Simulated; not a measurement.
**ClH₃OSi₂: one molecule under many settings**

Aim: run ClH₃OSi₂ under a spread of inputs, and see what each costs and gives.

The runs use an electronic-structure code, Gaussian basis; the settings change from run to run.

## Step 1: The relaxed structure

The structure was relaxed beforehand with PBE0-D4 in a triple-zeta def2 set.

7 atoms, charge 0, spin multiplicity 1.

Atoms are counted from 1 here; the program's logs count them from 0.

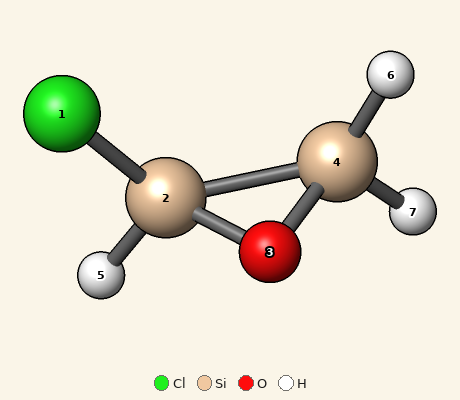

The geometry (chlorine green, silicon light orange, oxygen red, hydrogen white); atoms are numbered from 1 in the order of the file.

## Step 2: wPBEh/def2-SVP

Options: unrestricted orbitals, atoms shaken by 0.08 Å, density fitting with cc-pVTZ-jkfit, high accuracy.

The input, in.yaml:

```yaml
crystal:
  periodic: [false, false, false]
  atoms:
    - {symbol: Cl, position_ang: [-2.574230, -0.582919, -0.284378]}
    - {symbol: Si, position_ang: [-0.908996, 0.112689, -0.704222]}
    - {symbol: O, position_ang: [0.370807, -1.155657, -0.460468]}
    - {symbol: Si, position_ang: [0.853829, 0.299332, 0.755962]}
    - {symbol: H, position_ang: [-0.876947, 0.616089, -2.085173]}
    - {symbol: H, position_ang: [0.652383, -0.323755, 2.078409]}
    - {symbol: H, position_ang: [2.301343, 0.890241, 0.678683]}
basis:
  gaussian: {orbitals: def2-SVP, fitting: {mean_field: cc-pVTZ-jkfit}}
magnetization: {spin_polarized: true, initial_magnetization: 0}
hamiltonian: {xc: {name: wPBEh}}
accuracy: high
output: {forces: true}
```

The run is started by

```sh
$ dft run in.yaml --threads 2 --pin off --events-out ev --progress --plain --max-ram 4352MiB
```

Standard output:

```text
Functional definition: wPBEh
  name "wPBEh"
  cite "Heyd, Scuseria & Ernzerhof, J. Chem. Phys. 118, 8207 (2003) doi:10.1063/1.1564060"
  cite "Krukau, Vydrov, Izmaylov & Scuseria, J. Chem. Phys. 125, 224106 (2006) doi:10.1063/1.2404663"
  cite "Heyd & Scuseria, J. Chem. Phys. 120, 7274 (2004) doi:10.1063/1.1668634"
  cite "Ernzerhof & Perdew, J. Chem. Phys. 109, 3313 (1998) doi:10.1063/1.476928"
  cite "Perdew, Burke & Ernzerhof, Phys. Rev. Lett. 77, 3865 (1996) doi:10.1103/PhysRevLett.77.3865"
  parent pbe
  parameter a = 0.25
  parameter omega = 0.11/bohr
  exchange = wpbe_x - a*pbe_x_sr(omega) + a*exact_x_sr(omega)
  correlation = pbe_c
532 factors; integrals over basis functions are off by at most 1.2e-1 eV
532 factors; integrals over basis functions are off by at most 2.2e-10 eV
mean field evaluation 1: about -30346.2968 eV, gradient 3.8e1 eV
mean field evaluation 2: about -30249.6573 eV, gradient 1.2e2 eV
mean field evaluation 4: about -30352.0641 eV, gradient 2.5e0 eV
mean field evaluation 8: about -30352.1079 eV, gradient 5.5e-2 eV
mean field evaluation 16: about -30352.1079 eV, gradient 7.3e-6 eV
mean field -30352.10787721 eV, -1115.4193910899 hartree, gradient 7.0e-8 eV, S^2 0.000000; 0 other end points of the search recorded, 0 dependent functions left out
the calculation of the forces begins
reference -30352.10788040 eV, -1115.4193912070 hartree; 28, 28 occupied and 55, 55 virtual orbitals, 532 factors
Total energy: -30352.10788040 eV, -1115.4193912070 hartree
Atom 0 at    -2.574230    -0.582919    -0.284378 Å, force    -5.566522    -1.920145     1.473694 eV/Å
Atom 1 at    -0.908996     0.112689    -0.704222 Å, force     7.843752    -0.342302    -0.775539 eV/Å
Atom 2 at     0.370807    -1.155657    -0.460468 Å, force    -0.821912     4.183347     1.259070 eV/Å
Atom 3 at     0.853829     0.299332     0.755962 Å, force    -0.264946    -2.122538    -1.968262 eV/Å
Atom 4 at    -0.876947     0.616089    -2.085173 Å, force    -0.082285     0.378960    -0.183109 eV/Å
Atom 5 at     0.652383    -0.323755     2.078409 Å, force    -0.004812     0.172601     0.397095 eV/Å
Atom 6 at     2.301343     0.890241     0.678683 Å, force    -1.103276    -0.349922    -0.202947 eV/Å
Dipole moment:    -0.147312     0.501783     0.131293 e Å
```

It took 6.5 s on 2 threads of Arm Neoverse V1, shared host.

Largest force 7.889 eV/Å, dipole 2.59 D, ⟨S²⟩ 0.000.

## Step 3: BHLYP/aug-cc-pVTZ

Options: D3(BJ) with three-body dispersion.

The input, in.yaml:

```yaml
crystal:
  periodic: [false, false, false]
  atoms:
    - {symbol: Cl, position_ang: [-2.627520, -0.578238, -0.336689]}
    - {symbol: Si, position_ang: [-0.744161, 0.106826, -0.725265]}
    - {symbol: O, position_ang: [0.477747, -0.991129, -0.394919]}
    - {symbol: Si, position_ang: [0.849084, 0.196997, 0.770367]}
    - {symbol: H, position_ang: [-0.748024, 0.620427, -2.110615]}
    - {symbol: H, position_ang: [0.679476, -0.257419, 2.170977]}
    - {symbol: H, position_ang: [2.174697, 0.834434, 0.580443]}
basis:
  gaussian: {orbitals: aug-cc-pVTZ}
hamiltonian: {xc: {name: BHLYP}, dispersion: d3bjatm}
```

The command is unchanged.

Standard output:

```text
Functional definition: BHLYP
  name "BHLYP"
  cite "Becke, J. Chem. Phys. 98, 1372 (1993) doi:10.1063/1.464304"
  cite "Becke, Phys. Rev. A 38, 3098 (1988) doi:10.1103/PhysRevA.38.3098"
  cite "Lee, Yang & Parr, Phys. Rev. B 37, 785 (1988) doi:10.1103/PhysRevB.37.785"
  parameter a = 0.5
  exchange = (1 - a)*b88_x + a*exact_x
  correlation = lyp_c
1594 factors; their error is unknown
mean field evaluation 1: about -30371.4966 eV, gradient 5.4e1 eV
mean field evaluation 2: about -30362.8299 eV, gradient 8.6e1 eV
mean field evaluation 4: about -30376.5091 eV, gradient 1.7e0 eV
mean field evaluation 8: about -30376.5136 eV, gradient 8.6e-2 eV
mean field evaluation 16: about -30376.7541 eV, gradient 6.4e-5 eV
mean field -30376.75409733 eV, -1116.3251229735 hartree, gradient 6.4e-5 eV, S^2 0.000000; 0 other end points of the search recorded, 0 dependent functions left out
reference -30376.75429797 eV, -1116.3251303469 hartree; 28, 28 occupied and 237, 237 virtual orbitals, 1594 factors
Total energy: -30377.04014138 eV, -1116.3356348985 hartree
```

Run time: 7.5 s. Hardware: 2 threads of Arm Neoverse V1, shared host; peak memory 0.62 GiB.

## Step 4: B2GP-PLYP/ANO-RCC-VTZP

This run has a point charge of 0.50 e beside it.

Changes to in.yaml since step 3:

```diff
@@ -11,3 +11,4 @@
 basis:
-  gaussian: {orbitals: aug-cc-pVTZ}
-hamiltonian: {xc: {name: BHLYP}, dispersion: d3bjatm}
+  gaussian: {orbitals: ANO-RCC-VTZP, point_charges: [{charge: 0.50, position_ang: [7.013, 0.794, 0.831]}]}
+hamiltonian: {xc: {name: B2GP-PLYP}}
+output: {forces: true}
```

Same command.

Standard output:

```text
Functional definition: B2GP-PLYP
  name "B2GP-PLYP"
  cite "Karton, Tarnopolsky, Lamère, Schatz & Martin, J. Phys. Chem. A 112, 12868 (2008) doi:10.1021/jp801805p"
  cite "Becke, Phys. Rev. A 38, 3098 (1988) doi:10.1103/PhysRevA.38.3098"
  cite "Lee, Yang & Parr, Phys. Rev. B 37, 785 (1988) doi:10.1103/PhysRevB.37.785"
  parameter a = 0.65
  parameter c = 0.36
  exchange = (1 - a)*b88_x + a*exact_x
  correlation = (1 - c)*lyp_c + c*(mp2_os + mp2_ss)
1040 factors; integrals over basis functions are off by at most 8.4e-4 eV
mean field evaluation 1: about -30423.5690 eV, gradient 4.9e1 eV
mean field evaluation 2: about -30423.9783 eV, gradient 4.9e1 eV
mean field evaluation 4: about -30428.2573 eV, gradient 3.7e0 eV
mean field evaluation 8: about -30428.3155 eV, gradient 2.5e-1 eV
mean field evaluation 16: about -30428.3157 eV, gradient 8.8e-5 eV
mean field -30428.31574267 eV, -1118.2199784899 hartree, gradient 3.9e-6 eV, S^2 0.000000; 0 other end points of the search recorded, 0 dependent functions left out
16 core orbitals not correlated: weight in the atoms' cores, before any rotation towards them, 1.000 or more for the frozen orbitals, at most 0.000 for the correlated occupied ones
reference -30428.31587862 eV, -1118.2199834858 hartree; 12, 12 occupied and 146, 146 virtual orbitals, 1040 factors
second order -20.81449020 eV of doubles, -0.00000000 eV of singles
the calculation of the forces begins
Total energy: -30435.80909509 eV, -1118.4953541121 hartree
Relativity: scalar
Atom 0 at    -2.627520    -0.578238    -0.336689 Å, force    -0.009160     0.001366     0.019245 eV/Å
Atom 1 at    -0.744161     0.106826    -0.725265 Å, force    -0.293453     0.233351    -0.372563 eV/Å
Atom 2 at     0.477747    -0.991129    -0.394919 Å, force     0.232532    -0.300127    -0.047769 eV/Å
Atom 3 at     0.849084     0.196997     0.770367 Å, force     0.057980     0.147855     0.338280 eV/Å
Atom 4 at    -0.748024     0.620427    -2.110615 Å, force     0.017212    -0.054703     0.209276 eV/Å
Atom 5 at     0.679476    -0.257419     2.170977 Å, force     0.091795     0.070000    -0.184619 eV/Å
Atom 6 at     2.174697     0.834434     0.580443 Å, force    -0.098394    -0.093647     0.041503 eV/Å
Dipole moment:     0.039917     0.301662     0.060459 e Å
```

Wall time 30 s (2 threads of Arm Neoverse V1, shared host); peak memory 0.62 GiB.

Largest force 0.529 eV/Å, dipole 1.49 D.

## Step 5: BHLYP/def2-mTZVP

Options: unrestricted orbitals.

Changes to in.yaml since step 4:

```diff
@@ -11,4 +11,5 @@
 basis:
-  gaussian: {orbitals: ANO-RCC-VTZP, point_charges: [{charge: 0.50, position_ang: [7.013, 0.794, 0.831]}]}
-hamiltonian: {xc: {name: B2GP-PLYP}}
+  gaussian: {orbitals: def2-mTZVP}
+magnetization: {spin_polarized: true, initial_magnetization: 0}
+hamiltonian: {xc: {name: BHLYP}}
 output: {forces: true}
```

Launched as before.

Standard output:

```text
Functional definition: BHLYP
  name "BHLYP"
  cite "Becke, J. Chem. Phys. 98, 1372 (1993) doi:10.1063/1.464304"
  cite "Becke, Phys. Rev. A 38, 3098 (1988) doi:10.1103/PhysRevA.38.3098"
  cite "Lee, Yang & Parr, Phys. Rev. B 37, 785 (1988) doi:10.1103/PhysRevB.37.785"
  parameter a = 0.5
  exchange = (1 - a)*b88_x + a*exact_x
  correlation = lyp_c
868 factors; integrals over basis functions are off by at most 9.8e-4 eV
mean field evaluation 1: about -30370.9550 eV, gradient 3.7e1 eV
mean field evaluation 2: about -30363.4272 eV, gradient 5.8e1 eV
mean field evaluation 4: about -30375.5908 eV, gradient 1.2e0 eV
mean field evaluation 8: about -30375.6237 eV, gradient 1.8e-2 eV
mean field evaluation 16: about -30375.6237 eV, gradient 1.1e-5 eV
mean field -30375.62366458 eV, -1116.2835803361 hartree, gradient 1.1e-5 eV, S^2 0.000000; 0 other end points of the search recorded, 0 dependent functions left out
the calculation of the forces begins
reference -30375.62384673 eV, -1116.2835870301 hartree; 28, 28 occupied and 71, 71 virtual orbitals, 868 factors
Total energy: -30375.62384673 eV, -1116.2835870301 hartree
Atom 0 at    -2.627520    -0.578238    -0.336689 Å, force    -0.199089    -0.058995     0.045502 eV/Å
Atom 1 at    -0.744161     0.106826    -0.725265 Å, force     0.363010    -0.070831    -0.352518 eV/Å
Atom 2 at     0.477747    -0.991129    -0.394919 Å, force    -0.183931     0.403772     0.130791 eV/Å
Atom 3 at     0.849084     0.196997     0.770367 Å, force     0.263340    -0.225585     0.097046 eV/Å
Atom 4 at    -0.748024     0.620427    -2.110615 Å, force    -0.003458    -0.078166     0.291044 eV/Å
Atom 5 at     0.679476    -0.257419     2.170977 Å, force     0.028024     0.118504    -0.255945 eV/Å
Atom 6 at     2.174697     0.834434     0.580443 Å, force    -0.267895    -0.088699     0.044079 eV/Å
Dipole moment:     0.200005     0.393454     0.102710 e Å
```

Run time: 3.6 s. Hardware: 2 threads of Arm Neoverse V1, shared host.

Largest force 0.511 eV/Å, dipole 2.18 D, ⟨S²⟩ 0.000.

## Step 6: PBE/ANO-RCC-VTZP

Set apart from the defaults: finite nuclei, high accuracy.

Changes to in.yaml since step 5:

```diff
@@ -11,5 +11,5 @@
 basis:
-  gaussian: {orbitals: def2-mTZVP}
-magnetization: {spin_polarized: true, initial_magnetization: 0}
-hamiltonian: {xc: {name: BHLYP}}
+  gaussian: {orbitals: ANO-RCC-VTZP, nuclear_model: gaussian}
+hamiltonian: {xc: {name: PBE}}
+accuracy: high
 output: {forces: true}
```

Same command.

Standard output:

```text
Functional definition: PBE
  name "PBE"
  cite "Perdew, Burke & Ernzerhof, Phys. Rev. Lett. 77, 3865 (1996) doi:10.1103/PhysRevLett.77.3865"
  parent pbe
  parameter kappa = 0.804
  parameter beta = 0.06672455060314922
  exchange = pbe_x(kappa = kappa, mu = beta*pi^2/3)
  correlation = pbe_c(beta = beta)
3146 factors; integrals over basis functions are off by at most 3.8e-9 eV
mean field evaluation 1: about -30427.8653 eV, gradient 6.6e1 eV
mean field evaluation 2: about -30328.5225 eV, gradient 1.9e2 eV
mean field evaluation 4: about -30435.5529 eV, gradient 1.2e1 eV
mean field evaluation 8: about -30435.8866 eV, gradient 4.8e-1 eV
mean field evaluation 16: about -30435.8871 eV, gradient 5.3e-5 eV
mean field -30435.88706232 eV, -1118.4982193551 hartree, gradient 4.9e-8 eV, S^2 0.000000; 0 other end points of the search recorded, 0 dependent functions left out
the calculation of the forces begins
reference -30435.88706727 eV, -1118.4982195369 hartree; 28, 28 occupied and 146, 146 virtual orbitals, 3146 factors
Total energy: -30435.88706727 eV, -1118.4982195369 hartree
Relativity: scalar
Atom 0 at    -2.627520    -0.578238    -0.336689 Å, force    -0.387843    -0.150698     0.065157 eV/Å
Atom 1 at    -0.744161     0.106826    -0.725265 Å, force    -0.364007     0.589618    -0.178402 eV/Å
Atom 2 at     0.477747    -0.991129    -0.394919 Å, force     0.407238    -0.978807    -0.339861 eV/Å
Atom 3 at     0.849084     0.196997     0.770367 Å, force     0.181980     0.508502     0.501851 eV/Å
Atom 4 at    -0.748024     0.620427    -2.110615 Å, force     0.007043     0.042036    -0.189224 eV/Å
Atom 5 at     0.679476    -0.257419     2.170977 Å, force    -0.016624    -0.069038     0.166795 eV/Å
Atom 6 at     2.174697     0.834434     0.580443 Å, force     0.172213     0.058388    -0.026315 eV/Å
Dipole moment:     0.150809     0.271411     0.069559 e Å
```

Wall time 3.4 min (2 threads of Arm Neoverse V1, shared host); peak memory 0.85 GiB.

Largest force 1.113 eV/Å, dipole 1.53 D.

(Part 1 of 2 ends here.)
